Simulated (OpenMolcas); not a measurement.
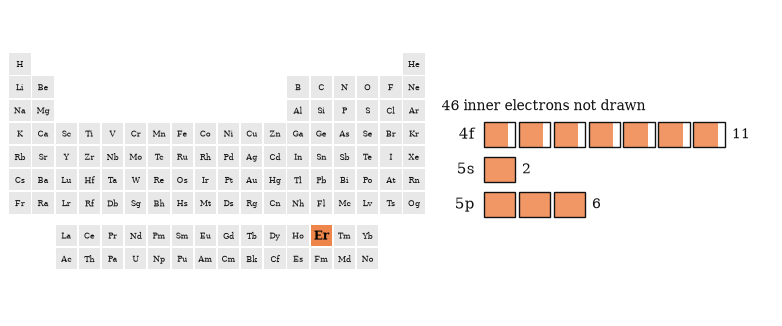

*Left, the place of erbium in the periodic table; right, the outer shells of the leading configuration of the lowest level: a box for each of the 2l + 1 orbitals, shaded by the share of the shell that is filled, with the electron count at the right.*

**Multiconfigurational calculation: Er³⁺ (part 1 of 2)**

- system: Er³⁺, among 6 point charges of −0.5 e at 2.62 Å, trigonal antiprism (D3d), axial distortion 0.87, whose field is part of the energies.
- method: state-averaged CASSCF, active space 11 electrons in the shell 4f, basis ANO-RCC-VDZP, DKH2 scalar Hamiltonian, spin-orbit coupling by RASSI with atomic mean-field integrals (OpenMolcas)

**Input file**
```
&GATEWAY
Coord
1

Er 0.0 0.0 0.0
Basis=ANO-RCC-VDZP
Group=XYZ
NoMove
AngMom=0.0 0.0 0.0
AMFI
XField
3 Angstrom 0
0.000000 1.935369 1.765997 -0.500000
1.676079 -0.967684 1.765997 -0.500000
1.676079 0.967684 -1.765997 -0.500000
&SEWARD
&RASSCF
FileOrb=start.orb
Symmetry=2
Spin=4
nActEl=11 0 0
Inactive=15 12
Ras2=0 7
CIRoot=35 35 1
SDav=35
CIMx=300
Iter=120 100
PrWF=0.3
OrbListing=Nothing
MaxOrb=0
>>> COPY $Project.JobIph JOB001
&RASSCF
FileOrb=start.orb
Symmetry=2
Spin=2
nActEl=11 0 0
Inactive=15 12
Ras2=0 7
CIRoot=112 112 1
SDav=112
CIMx=300
Iter=120 100
PrWF=0.3
OrbListing=Nothing
MaxOrb=0
CIOnly
>>> COPY $Project.JobIph JOB002
&RASSI
NrOfJobIphs=2 30 71
1 2 3 4 5 6 7 8 9 10 11 12 13 14 15 16 17 18 19 20 21 22 23 24 25 26 27
28 29 30
1 2 3 4 5 6 7 8 9 10 11 12 13 14 15 16 17 18 19 20 21 22 23 24 25 26 27
28 29 30 31 32 33 34 35 36 37 38 39 40 41 42 43 44 45 46 47 48 49 50 51
52 53 54 55 56 57 58 59 60 61 62 63 64 65 66 67 68 69 70 71
IphNames
JOB001
JOB002
EJob
SpinOrbit
DIPRint=1.0
SOCoupling=1000.0
Subsets=2
Property=9
'ANGMOM' 1 'ANGMOM' 2 'ANGMOM' 3 'MLTPL  1' 1 'MLTPL  1' 2 'MLTPL  1' 3
'AMFI' 1 'AMFI' 2 'AMFI' 3
SOProperty=3
'ANGMOM' 1 'ANGMOM' 2 'ANGMOM' 3
```

The file start.orb holds starting orbitals from an earlier step. A driver script formed the levels outside the program, from RASSI's spin-orbit matrix and the active-space energies, averaged over the components of each term or state.

Launched with:
```bash
OMP_NUM_THREADS=1 MOLCAS_MEM=2252 MOLCAS_PROJECT=a pymolcas a.inp > a.log  # once for each step of the input, in one work folder
```

**Log (extracts)**
```
--- SEWARD ---
Basis set label: ER.ANO-RCC...7S6P4D2F1G.

      Electronic valence basis set:
      ------------------
      Associated Effective Charge  68.000000 au
      Associated Actual Charge     68.000000 au
      Nuclear Model: Point charge

      Shell  nPrim  nBasis  Cartesian Spherical Contaminant
         s      25       7        X
         p      22       6        X
         d      15       4                 X
         f      11       2                 X
         g       4       1                 X
                  Relativistic Douglas-Kroll-Hess integrals:
                    - DKH order of Hamiltonian: 2
                    - DKH order of Properties : 0
                  Atomic mean-field integrals
--- RASSCF ---
Wave function specifications:
      -----------------------------

      Number of closed shell electrons          54
      Number of electrons in active shells      11
      Max number of holes in RAS1 space          0
      Max nr of electrons in RAS3 space          0
      Number of inactive orbitals               27
      Number of active orbitals                  7
      Number of secondary orbitals              34
      Spin quantum number                      1.5
      State symmetry                             2
Orbital specifications:
      -----------------------

      Symmetry species                           1   2
                                                ag  au
      Frozen orbitals                            0   0
      Inactive orbitals                         15  12
      Active orbitals                            0   7
      RAS1 orbitals                              0   0
      RAS2 orbitals                              0   7
      RAS3 orbitals                              0   0
      Secondary orbitals                        21  13
      Deleted orbitals                           0   0
      Number of basis functions                 36  32
      Number of CSFs                            35
      Number of root(s) required                35
      Iter CI   SX   CI       RASSCF       Energy    max ROT     max BLB   max BLB  Level Ln srch  Step   QN
          iter iter root      energy       change     param      element    value   shift minimum  type update
 Nr of preliminary CI iterations:   1
      Total energies have been shifted. Add               -13000.00 au
        1   1    7    0   -74.52964915    0.00E+00  -6.56E-02   17  30 2  3.66E-01*  0.00   0.00    SX    NO
        2   1    8    0   -74.56246699   -3.28E-02* -7.27E-02   19  32 2 -3.65E-01*  0.00   0.00    SX    NO
        3   1    7    0   -74.54210488    2.04E-02*  7.33E-02   18  31 2  4.08E-01*  0.00   0.00    SX    NO
        4   1    8    0   -74.54857461   -6.47E-03* -7.55E-02   19  32 2 -3.80E-01*  0.00   0.00    SX    NO
        5   1    7    0   -74.52799965    2.06E-02* -4.10E-02   19  32 2  4.30E-01*  0.00   0.49    SX   YES
        6   1    6    0   -74.68121557   -1.53E-01*  2.44E-03   19  32 2 -2.30E-02*  0.00   0.94    QN   YES
        7   1    5    0   -74.68175935   -5.44E-04* -5.30E-04   19  32 2  5.26E-03*  0.00   0.85    QN   YES
        8   1    5    0   -74.68178073   -2.14E-05* -3.04E-05   13  26 2  1.57E-04*  0.00   1.02    QN   YES
        9   1    4    0   -74.68178079   -5.86E-08*  3.63E-06   11  24 2  2.13E-05   0.00   1.10    QN   YES
       10   1    3    0   -74.68178079   -6.33E-10   3.63E-07   15  16 1 -7.52E-07   0.00   1.01    QN   YES
      Convergence after 10 iterations
       11   1    3    0   -74.68178079   -7.28E-12   3.63E-07   15  16 1 -7.42E-08   0.00   1.01    QN   YES
      Natural orbitals and occupation numbers for root  1
      sym 2:   1.332776   1.729802   1.835249   1.213578   1.835247   1.332776   1.720571
      Natural orbitals and occupation numbers for root  2
      sym 2:   1.780802   1.581777   1.963719   1.220064   1.616181   1.423502   1.413956
      Natural orbitals and occupation numbers for root  3
      sym 2:   1.220406   1.780136   1.418424   1.417338   1.963576   1.582357   1.617762
::    RASSCF root number  1 Total energy: -13074.76479043
::    RASSCF root number  2 Total energy: -13074.76476367
::    RASSCF root number  3 Total energy: -13074.76476367
::    RASSCF root number  4 Total energy: -13074.76468616
::    RASSCF root number  5 Total energy: -13074.76468616
::    RASSCF root number  6 Total energy: -13074.76456747
::    RASSCF root number  7 Total energy: -13074.76455631
::    RASSCF root number  8 Total energy: -13074.76438627
::    RASSCF root number  9 Total energy: -13074.76438627
::    RASSCF root number 10 Total energy: -13074.76424452
::    RASSCF root number 11 Total energy: -13074.76424452
::    RASSCF root number 12 Total energy: -13074.76417719
::    RASSCF root number 13 Total energy: -13074.76417652
::    RASSCF root number 14 Total energy: -13074.68225100
::    RASSCF root number 15 Total energy: -13074.68224040
::    RASSCF root number 16 Total energy: -13074.68178707
::    RASSCF root number 17 Total energy: -13074.68173331
::    RASSCF root number 18 Total energy: -13074.68173331
::    RASSCF root number 19 Total energy: -13074.68154056
::    RASSCF root number 20 Total energy: -13074.68154056
::    RASSCF root number 21 Total energy: -13074.68151154
::    RASSCF root number 22 Total energy: -13074.63474236
::    RASSCF root number 23 Total energy: -13074.63462783
::    RASSCF root number 24 Total energy: -13074.63461317
::    RASSCF root number 25 Total energy: -13074.63461317
::    RASSCF root number 26 Total energy: -13074.63452268
::    RASSCF root number 27 Total energy: -13074.63452268
::    RASSCF root number 28 Total energy: -13074.63432293
::    RASSCF root number 29 Total energy: -13074.63432293
::    RASSCF root number 30 Total energy: -13074.63428956
--- RASSCF ---
Wave function specifications:
      -----------------------------

      Number of closed shell electrons          54
      Number of electrons in active shells      11
      Max number of holes in RAS1 space          0
      Max nr of electrons in RAS3 space          0
      Number of inactive orbitals               27
      Number of active orbitals                  7
      Number of secondary orbitals              34
      Spin quantum number                      0.5
      State symmetry                             2
Orbital specifications:
      -----------------------

      Symmetry species                           1   2
                                                ag  au
      Frozen orbitals                            0   0
      Inactive orbitals                         15  12
      Active orbitals                            0   7
      RAS1 orbitals                              0   0
      RAS2 orbitals                              0   7
      RAS3 orbitals                              0   0
      Secondary orbitals                        21  13
      Deleted orbitals                           0   0
      Number of basis functions                 36  32
      Number of CSFs                           112
      Number of root(s) required               112
      Iter CI   SX   CI       RASSCF       Energy    max ROT     max BLB   max BLB  Level Ln srch  Step   QN
          iter iter root      energy       change     param      element    value   shift minimum  type update
 Nr of preliminary CI iterations:   1
        1   1    0    0-13074.55687558    0.00E+00   0.00E+00   17  30 2 -1.11E-02*  0.00   0.00    SX    NO
      Natural orbitals and occupation numbers for root  1
      sym 2:   1.559431   1.608714   1.544896   1.559227   1.544894   1.573823   1.609015
      Natural orbitals and occupation numbers for root  2
      sym 2:   1.559227   1.608714   1.544894   1.559431   1.544896   1.573823   1.609015
      Natural orbitals and occupation numbers for root  3
      sym 2:   1.572304   1.582738   1.591500   1.505005   1.592171   1.572478   1.583803
::    RASSCF root number  1 Total energy: -13074.68332964
::    RASSCF root number  2 Total energy: -13074.68332964
::    RASSCF root number  3 Total energy: -13074.68328311
::    RASSCF root number  4 Total energy: -13074.68328311
::    RASSCF root number  5 Total energy: -13074.68323412
::    RASSCF root number  6 Total energy: -13074.68323042
::    RASSCF root number  7 Total energy: -13074.68318642
::    RASSCF root number  8 Total energy: -13074.68318642
::    RASSCF root number  9 Total energy: -13074.68315441
::    RASSCF root number 10 Total energy: -13074.68315441
::    RASSCF root number 11 Total energy: -13074.68314283
::    RASSCF root number 12 Total energy: -13074.65663835
::    RASSCF root number 13 Total energy: -13074.65663835
::    RASSCF root number 14 Total energy: -13074.65638361
::    RASSCF root number 15 Total energy: -13074.65638212
::    RASSCF root number 16 Total energy: -13074.65615759
::    RASSCF root number 17 Total energy: -13074.65615759
::    RASSCF root number 18 Total energy: -13074.65600459
::    RASSCF root number 19 Total energy: -13074.65600459
::    RASSCF root number 20 Total energy: -13074.65595107
::    RASSCF root number 21 Total energy: -13074.64252953
::    RASSCF root number 22 Total energy: -13074.64248130
::    RASSCF root number 23 Total energy: -13074.64248130
::    RASSCF root number 24 Total energy: -13074.64234071
::    RASSCF root number 25 Total energy: -13074.64234071
::    RASSCF root number 26 Total energy: -13074.64212467
::    RASSCF root number 27 Total energy: -13074.64211433
::    RASSCF root number 28 Total energy: -13074.64183674
::    RASSCF root number 29 Total energy: -13074.64183674
::    RASSCF root number 30 Total energy: -13074.64151805
```

(Continued in part 2.) Outcome of the run: converged.

Time and hardware: the OpenMolcas run behind this took 23 s on one thread of Arm Neoverse V2. The host was shared with other jobs.
